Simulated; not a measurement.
# Monolayer BiBrO: surface electronic structure, part 3 of 4

Aim: the bands that angle-resolved photoemission would see on monolayer BiBrO, and the vacuum level.

DFT, r2SCAN, plane-wave PAW, default files, scalar-relativistic (the session's first sound run).

So far, gap on the k-mesh (eV): step 2 (the crystal that the slab is cut from) 2.55.

**4. Layer-resolved bands, DOS and potential (continued)**

Maxima picked by a test of local sharpness, so broad peaks and shoulders can be missing; peaks within 0.45 eV of a curve's cut are left out. Valence peaks, by row:

```
photon energy (eV)  binding energy (eV)  height (% of the maximum within 13 eV)  main shell  its share (%)
              21.2                 9.71                                   10.24        O 2p          55.44
              21.2                 4.61                                   25.79        O 2p           70.4
              21.2                 2.86                                   34.33        O 2p           57.2
              21.2                 2.06                                   35.14        O 2p          56.02
              21.2               0.7101                                     100       Br 4p          82.99
               100                22.61                                    1460       Bi 5d           99.5
               100                17.81                                   64.71        O 2s          86.65
               100                13.36                                   49.77       Br 4s          94.16
               100                 9.71                                   27.75        O 2p          71.14
               100                 8.16                                   6.257        O 2p          38.52
               100                 4.61                                   67.95        O 2p          92.92
               100                 2.91                                   76.13        O 2p          89.75
               100                 2.11                                   76.09        O 2p           90.2
               100                 1.06                                     100        O 2p          75.04
              1487                22.61                                    1765       Bi 5d          99.84
              1487                17.81                                   37.11        O 2s          70.02
              1487                13.36                                   93.57       Br 4s          96.24
              1487                 9.71                                   23.98       Bi 6s          80.19
              1487                 8.16                                   6.582       Bi 6s          64.05
              1487                 4.61                                   12.28       Bi 6p           37.4
              1487                 2.91                                   20.57       Br 4p          55.74
              1487                 2.06                                   21.09       Br 4p          66.92
              1487               0.7101                                     100       Br 4p          94.75
              8048                22.61                                    2614       Bi 5d           99.9
              8048                17.86                                   37.47        O 2s          43.69
              8048                13.36                                   236.5       Br 4s          95.78
              8048                 9.71                                   91.86       Bi 6s          92.41
              8048                 8.16                                   21.51       Bi 6s          86.51
              8048                 4.61                                   25.48       Bi 6p          68.74
              8048                 2.96                                   35.35       Bi 6p           53.4
              8048                 2.11                                   30.38       Bi 6p          41.83
              8048               0.6601                                     100       Br 4p          86.43
```

The planar mean, electrostatic potential oscillates, so the rows of the table below give means over windows of 1.55 Å about each position, cut where the curve ends. Its maxima inside the range that stand out by 2 % of the span (Å: eV): 8.2: -1.97, 9.8: -4.09, 10.8: -4.09, 12.4: -1.97. Its minima: 7.6: -5.05, 9.0: -10.3, 10.3: -5.79, 11.6: -10.3, 13.0: -5.05.

From the valence-band maximum. Planar mean, electrostatic potential against z; means over each step:

```
z (Å)  planar mean, electrostatic potential (eV)
 0.78                                       7.59
 2.33                                       7.59
 3.88                                       7.58
 5.43                                       7.45
 6.98                                      0.404
 8.53                                      -5.99
10.08                                      -5.29
11.63                                      -6.89
13.18                                      -2.28
14.73                                       7.00
16.28                                       7.58
17.83                                       7.59
19.38                                       7.59
```

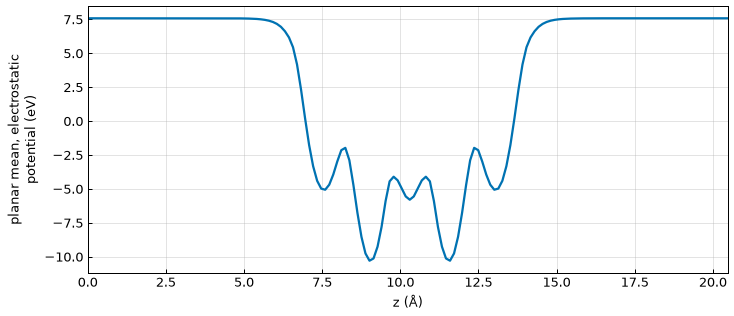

Planar mean, electrostatic potential, plotted against z.

The intensity has structure finer than the step of the table below, so its rows give means over 2.5 eV, whole bins alone (the curve runs from -24.7 to 1.46 eV). Peaks (eV: height): Br K-beta valence -0.74: 99.9; Br K-beta valence, E along x -0.74: 94.1; Br K-beta valence, E along y -0.74: 94.1; Br K-beta valence, E along z -0.74: 112; Br L3-N1 -13.44: 99.6.

Shapes are the site's partial DOS without matrix elements, which overweights lines from ligand s bands. The intensity by emission energy less the core level's binding energy, zero at the valence-band maximum; means over each step; 7 of 9 lines; values in % of the unpolarised maximum:

```
emission energy less the core level's binding energy (eV)  Br K-beta valence  Br K-beta valence, E along x  Br K-beta valence, E along y  Br K-beta valence, E along z  Br L3-N1    O K  O K, E along x
                                                    -22.5              0.488                         0.490                         0.490                         0.484     0.471  0.654           0.683
                                                    -20.0              0.614                         0.609                         0.609                         0.623     0.866  0.114           0.145
                                                    -17.5              0.810                         0.810                         0.810                         0.808      2.29  0.254           0.341
                                                    -15.0               1.15                          1.16                          1.16                          1.15      22.3  0.147           0.107
                                                    -12.5               1.82                          1.85                          1.85                          1.75      47.4  0.350           0.272
                                                    -10.0               3.42                          3.61                          3.61                          3.04      4.65   9.82            10.4
                                                     -7.5               6.00                          6.11                          6.11                          5.78      1.82   2.05            2.49
                                                     -5.0               16.5                          17.2                          17.2                          15.1      1.41   39.5            40.2
                                                     -2.5               55.5                          56.5                          56.5                          53.5      1.03   84.7            85.3
                                                      0.0               75.2                          71.7                          71.7                          82.1     0.422   39.7            36.5
```

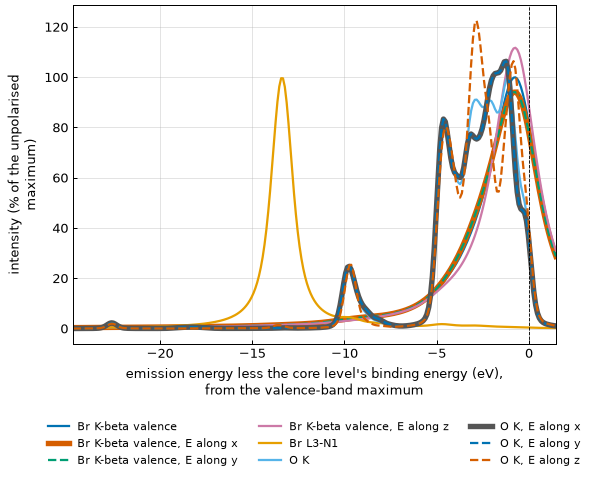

Intensity against emission energy less the core level's binding energy.

The spectra weight each projected shell by its atomic cross section (Dirac–Hartree–Slater) and angular factor, for unpolarised light with the analyser at 54.7° from the beam. Broadening, on top of any smearing of the DOS itself: a Gaussian of 0.35 eV and a Lorentzian of 0.2 eV plus 0 times the binding energy (full widths), Fermi edge at 300 K. Each atom is damped by exp[−depth/(λ cos θ)], θ = 30° from the normal, λ from the universal curve. Curves are cut 10 eV under the photon energy, above any shell that the free atom's threshold puts out of reach, or at the lower edge of the window: 11.2 eV at 21.2 eV, 24.8 eV at 100 eV, 24.8 eV at 1486.7 eV and 24.8 eV at 8047.8 eV. Dipole terms alone, which is rough above 3 keV; no background, satellites or final-state effects.

How the area divides among the shells (%):

```
shell  21.2 eV  100 eV  1486.7 eV  8047.8 eV
Br 4s      0.0     2.5        4.7        7.8
Br 4p     52.6     3.1        9.3        5.6
Bi 6s      2.3     0.5        2.1        6.0
Bi 6p      5.7     0.5        1.2        3.0
Bi 5d      0.0    65.0       78.8       76.3
 O 2s      0.0     7.1        3.3        1.4
 O 2p     39.3    21.3        0.6        0.0
```

Cross sections used, in Mb an electron:

```
shell  21.2 eV  100 eV  1486.7 eV  8047.8 eV
Br 4s        -   0.072     0.0013     3.9e-5
Br 4p      3.2   0.032     8.7e-4     9.9e-6
Bi 6s     0.44   0.016     5.5e-4     3.0e-5
Bi 6p      1.4   0.019     3.6e-4     1.7e-5
Bi 5d        -    0.42     0.0041     7.5e-5
 O 2s        -    0.26     9.4e-4     7.3e-6
 O 2p      2.7    0.29     6.3e-5     9.4e-8
```

Regions along c: top from 11.4 to 17.1 Å, middle from 9.2 to 11.4 Å. The top region's edge passes close to a layer, so the weights are only a guide.

States with weight above 0.08 nearest the zero at M of the zone, within the window kept, -5.0 to 6.1 eV (levels that the program groups as degenerate share a row):

```
E (eV)  weight, total  weight, top  weight, middle
 -4.42           2.00         0.42            1.17
 -3.09           2.00         0.48            1.04
 -2.38           2.00         0.96            0.08
 -1.35           2.00         0.75            0.50
 -0.95           2.00         0.01            1.97
 -0.65           2.00         0.95            0.10
  4.25           2.00         0.71            0.58
  5.82           2.00         0.49            1.01
```

States with weight above 0.08 nearest the zero at Γ of the zone, within the window kept, -5.0 to 6.1 eV (levels that the program groups as degenerate share a row):

```
E (eV)  weight, total  weight, top  weight, middle
 -4.68           2.00         0.13            1.74
 -1.91           1.00         0.04            0.91
 -1.74           2.00         0.12            1.75
 -1.02           1.00         0.34            0.33
 -0.87           1.00         0.26            0.47
 -0.77           2.00         0.90            0.20
 -0.68           1.00         0.48            0.04
 -0.52           2.00         0.94            0.11
  2.85           1.00         0.24            0.53
  3.36           1.00         0.24            0.52
```

States with weight above 0.08 nearest the zero at X of the zone, within the window kept, -5.0 to 6.1 eV (levels that the program groups as degenerate share a row):

```
E (eV)  weight, total  weight, top  weight, middle
 -3.91           2.00         0.30            1.40
 -3.28           2.00         0.09            1.83
 -2.81           2.00         0.58            0.85
 -0.66           2.00         0.79            0.42
 -0.29           2.00         0.99            0.01
 -0.09           2.00         0.64            0.71
  4.96           2.00         0.72            0.55
  5.60           2.00         0.68            0.63
  6.03           2.00         0.40            1.20
```

The largest force component on a free atom is 0.035 eV/Å, a little over the usual target of 0.03 eV/Å.

**5. With spin–orbit coupling**

This step: DFT, r2SCAN, plane-wave PAW, default files, with spin-orbit coupling.

Spin–orbit coupling splits and shifts levels of heavy atoms, so the bands are solved again with spinors.

File input.yaml:

```yaml
crystal:
  lattice:
    - [3.916, 0.0, 0.0]
    - [0.0, 3.916, 0.0]
    - [0.0, 0.0, 20.605438]
  atoms:
    - { symbol: Br, position: [0.5, 0.0, 0.6376816246] }
    - { symbol: Bi, position: [0.0, 0.5, 0.5605359807] }
    - { symbol: O, position: [0.5, 0.5, 0.5] }
    - { symbol: O, position: [0.0, 0.0, 0.5] }
    - { symbol: Bi, position: [0.5, 0.0, 0.4394640193] }
    - { symbol: Br, position: [0.0, 0.5, 0.3623183754] }
kpoints:
  mp_grid: { grid: [8, 8, 1] }
  band_path:
    path: [[0.5, 0.5, 0.0], [0.0, 0.0, 0.0], [0.5, 0.0, 0.0], [0.5, 0.5, 0.0]]
    npoints: 20
scf:
  occupations: { method: fermi_dirac, width: 0.02 }
  n_extra_bands: 18
hamiltonian:
  xc: r2scan
  pseudopotentials: { kind: paw_fr }
output:
  forces: true
  write_potential: true
  volumetric_format: []
  fatbands: true
magnetization:
  noncollinear: true
  spin_orbit: true
```

Started as:

```console
$ dft run input.yaml --threads 2 --pin off --max-ram 4096MiB --backend cpu --events-out ev --progress --plain --runs-dir out
```

Numbers of over 12 decimals in the logs are rounded to 6 here.

The log of the run:

```text
[...]
non-collinear run that drives no moment, with spin-orbit: no starting moment large enough to seed its density (crystal.atoms[].spin), no starting occupations that ask for one, no magnetisation constraint and no magnetic field, so the semilocal B_xc is pinned to zero
Crystal: 6 atoms, lattice volume = 315.986 Å³
Basis set: ecut = 500 eV, 7979 PW (Γ), exchange–correlation on 120×120×640 points (64 copies of the dense FFT grid, shifted against one another)
Bands: 74, of which v1, the nominal top of the filled ones, is band 56 counted from 1 (55 counted from 0)
Symmetry: 16 space group operations + 16 with time reversal
[...]
k-points: 15 of 64
Projection manifold: j_resolved (fully-relativistic pseudo-atomic orbitals)
[...]
SCF iter   1: F=—  HF=-31475.677680 eV  |F-HF|=—  |Δ(HF+E_count)|=         —  Δρ=6.44e-2  dr2=1.59e1  dr2_τ=2.76e-1  dr2_m=0.00e0 (ungated)  ethr=3.10e-3  |M|=0.00e0 ∫|m|=0.00e0 μB  |m|>n=0.0e0 m-floor=0.0e0 τ_xc=0.0e0  β_m=0.30  ⟨swp⟩=7.8  Hψ=2891  notcnv=0  defer=86
[...]
spin=Noncollinear: Resta preconditioning applied to the charge; magnetization (m_x, m_y, m_z) channels mix plain (no charge-response kernel on spin).
SCF iter   2: F=—  HF=-31472.058963 eV  |F-HF|=—  |Δ(HF+E_count)|=    3.62e0  Δρ=1.94e-2  dr2=1.47e0  dr2_τ=8.75e-2  dr2_m=0.00e0 (ungated)  ethr=3.10e-3  |M|=0.00e0 ∫|m|=0.00e0 μB  |m|>n=0.0e0 m-floor=0.0e0 τ_xc=0.0e0  β_m=0.33  ⟨swp⟩=3.0  Hψ=976  notcnv=0  defer=208
[...]
SCF iter  10: F=-31471.983417 eV  HF=-31471.983417 eV  |F-HF|=2.85e-9  |Δ(HF+E_count)|=   4.03e-8  Δρ=1.01e-6  dr2=4.05e-9  dr2_τ=7.07e-11  dr2_m=0.00e0 (ungated)  ethr=1.79e-10  |M|=0.00e0 ∫|m|=0.00e0 μB  |m|>n=0.0e0 m-floor=0.0e0 τ_xc=0.0e0  ⟨swp⟩=25.9  Hψ=5888  notcnv=0
SCF 1 converged in 10 iterations: F = -31471.983417 eV  dr2 = 4.05e-9
[...]
SCF converged after 10 iterations
Magnetization: |M| = 0.0000 μB,  M = (+0.0000, +0.0000, +0.0000) μB
Absolute magnetization: 0.0000 μB (∫|m|)
  site 0: m = (+0.0000, +0.0000, +0.0000) μB, |m| = 0.0000 μB  (R = 1.32 Å)
  site 1: m = (+0.0000, +0.0000, +0.0000) μB, |m| = 0.0000 μB  (R = 0.96 Å)
  site 2: m = (+0.0000, +0.0000, +0.0000) μB, |m| = 0.0000 μB  (R = 0.96 Å)
  site 3: m = (+0.0000, +0.0000, +0.0000) μB, |m| = 0.0000 μB  (R = 0.96 Å)
  site 4: m = (+0.0000, +0.0000, +0.0000) μB, |m| = 0.0000 μB  (R = 0.96 Å)
  site 5: m = (+0.0000, +0.0000, +0.0000) μB, |m| = 0.0000 μB  (R = 1.32 Å)
Free energy (F): -31471.983417 eV
[...]
Internal energy: -31471.983417 eV  (E = F + TS)
E sigma→0 (E₀):  -31471.983417 eV
Fermi energy:    -0.520195 eV
[...]
--- Forces (eV/Å), atoms counted from 1 ---
  atom   1  Br    -0.00000000     0.00000000     0.03289492
  atom   2  Bi     0.00000000     0.00000000     0.13880148
  atom   3  O     -0.00000000     0.00000000     0.00000000
  atom   4  O      0.00000000     0.00000000    -0.00000000
  atom   5  Bi    -0.00000000     0.00000000    -0.13880148
  atom   6  Br     0.00000000     0.00000000    -0.03289492
  max |Σ_I F_I| component: 3.47e-17 eV/Å
--- Band table (eV; the first three rows and the last of 15) ---
  k-point 0: bands = [... 52 lower, -2.3097, -2.3097, -2.1814, -2.1814, 0.6884, 0.6884, 0.8867, 0.8867, ... 14 higher]
  k-point 1: bands = [... 52 lower, -2.1296, -2.1296, -2.1104, -2.1104, 1.1267, 1.1267, 1.2361, 1.2361, ... 14 higher]
  k-point 2: bands = [... 52 lower, -1.9753, -1.9753, -1.9017, -1.9017, 1.6459, 1.6459, 2.0300, 2.0300, ... 14 higher]
  k-point 14: bands = [... 52 lower, -2.4542, -2.4542, -2.4542, -2.4542, 1.9398, 1.9398, 1.9398, 1.9398, ... 14 higher]
```

It took 7.7 min on 2 threads of Arm Neoverse V2, shared host; peak memory 2.7 GiB; 15 min of CPU time.

Numbers from this step:

```yaml
free_energy: -31471.9834 eV
fermi_energy: -0.5202 eV
gap_on_the_k_mesh: 2.465 eV
gap_on_the_path: 2.458 eV
least_direct_gap_on_the_path: 2.870 eV
valence_top_on_path: 0.0061 eV
ionisation_potential_upper_face: 7.527 eV
upper_vacuum_level_less_the_lowest_empty_level_kohn_sham_affinity: 5.063 eV
ionisation_potential_lower_face: 7.527 eV
```

The electronic bands at the labelled points (eV, zero at the valence-band maximum; v1 is the highest filled band, c1 the lowest empty one):

```
point     v4     v3     v2     v1    c1    c2    c3    c4
    M  -0.68  -0.68  -0.68  -0.68  3.72  3.72  3.72  3.72
    Γ  -0.53  -0.53  -0.41  -0.41  2.46  2.46  2.66  2.66
    X  -0.09  -0.09  -0.09  -0.09  3.96  3.96  3.96  3.96
    M  -0.68  -0.68  -0.68  -0.68  3.72  3.72  3.72  3.72
```

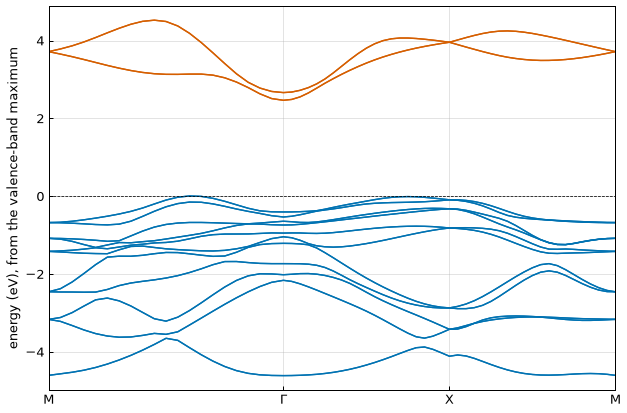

Electronic bands along the path; lines of filled and empty bands in two colours.

The two runs compared:

```
                                                                quantity  this run  base run  difference
                                   ionisation potential, upper face (eV)    7.5275    7.5857     -0.0582
upper vacuum level less the lowest empty level (Kohn–Sham affinity) (eV)     5.063    4.7399       0.323
                                                  gap on the k-mesh (eV)    2.4645    2.8458      -0.381
```

The two runs differ clearly in the gap on the k-mesh: 2.46 eV against 2.85 eV.

(Part 3 of 4 ends here.)

[Logs are printed without paths, hosts, clocks, repeated set-up lines and the standing remarks that a program may print on its own settings, such as how far it seeks lower states.]

[Hosts, paths, dates, database ids (printed as entryN), source tags and the programs' standing remarks are cut or masked in the printed files.]

[Maps of the electrostatic potential energy from the program leave out the sawtooth potential of an applied field or a dipole correction, so their vacuum need not be flat; work functions include it.]
